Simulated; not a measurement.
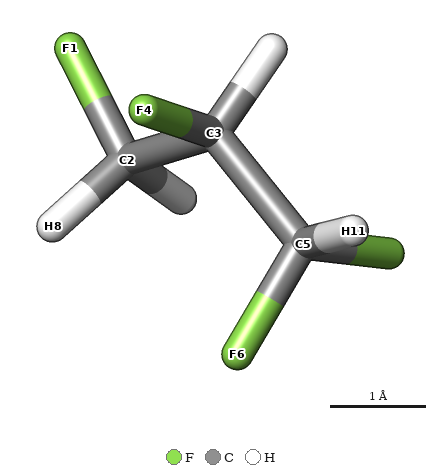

The structure (stick view, seen at a tilt; atoms are numbered from 1 in the order of the input).

**Run report: C$_{3}$H$_{4}$F$_{4}$, single-point calculation**

System: C$_{3}$H$_{4}$F$_{4}$, SMILES FCC(F)C(F)F.
Method: RKS PBE0-d3bjatm/aug-cc-pVTZ.

The geometry comes from this level: PBE0-D4/def2-TZVP.

### The input
```yaml
crystal:
  periodic: [false, false, false]
  atoms:
    - {symbol: F, position_ang: [-2.164978, -0.677137, 0.809616]}
    - {symbol: C, position_ang: [-0.796703, -0.533407, 0.821546]}
    - {symbol: C, position_ang: [-0.370747, 0.325846, -0.339012]}
    - {symbol: F, position_ang: [-0.699995, 1.642998, -0.107378]}
    - {symbol: C, position_ang: [1.124244, 0.264393, -0.592503]}
    - {symbol: F, position_ang: [1.813609, 0.446857, 0.558032]}
    - {symbol: F, position_ang: [1.441986, -0.961840, -1.073367]}
    - {symbol: H, position_ang: [-0.502235, -0.068391, 1.764628]}
    - {symbol: H, position_ang: [-0.339265, -1.523327, 0.737972]}
    - {symbol: H, position_ang: [-0.886574, 0.002163, -1.249045]}
    - {symbol: H, position_ang: [1.446159, 1.024845, -1.309990]}
basis:
  gaussian: {orbitals: aug-cc-pVTZ}
hamiltonian: {xc: {name: PBE0}, dispersion: d3bjatm}
scf: {lower_state_search: light}
```

Hardware: 4 threads of Arm Neoverse V2, 23 GiB of memory available, shared host.

Run as:
```bash
dft run in.yaml --threads 4 --pin off --events-out ev --progress --plain --max-ram 11315MiB
```

### Output
```
Functional definition: PBE0
  name "PBE0"
  cite "Adamo & Barone, J. Chem. Phys. 110, 6158 (1999) doi:10.1063/1.478522"
  cite "Perdew, Burke & Ernzerhof, Phys. Rev. Lett. 77, 3865 (1996) doi:10.1103/PhysRevLett.77.3865"
  parent pbe
  parameter a = 0.25
  parameter kappa = 0.804
  parameter beta = 0.06672455060314922
  exchange = (1 - a)*pbe_x(kappa = kappa, mu = beta*pi^2/3) + a*exact_x
  correlation = pbe_c(beta = beta)
1691 factors; their error is unknown
mean field evaluation 1: about -14031.3925 eV, gradient 4.5e1 eV
mean field evaluation 2: about -14031.7932 eV, gradient 4.4e1 eV
mean field evaluation 4: about -14034.9631 eV, gradient 2.5e0 eV
mean field evaluation 8: about -14034.9770 eV, gradient 3.6e-2 eV
mean field evaluation 16: about -14034.9580 eV, gradient 1.8e-4 eV
mean field -14034.95796934 eV, -515.7751921370 hartree, gradient 4.0e-5 eV, S^2 0.000000; 0 other end points of the search recorded, 0 dependent functions left out
reference -14034.95801121 eV, -515.7751936759 hartree; 29, 29 occupied and 385, 385 virtual orbitals, 1691 factors
Total energy: -14035.11612823 eV, -515.7810043689 hartree
```

### Results in brief

```csv
quantity,value
outcome,converged
total energy,−14035.1161 eV
mean-field energy,−14034.9580 eV
dispersion energy,−0.1581 eV
SCF solution under orbital rotations,stable
wall time,8 s (CPU time 30 s)
peak memory,1.2 GiB
```
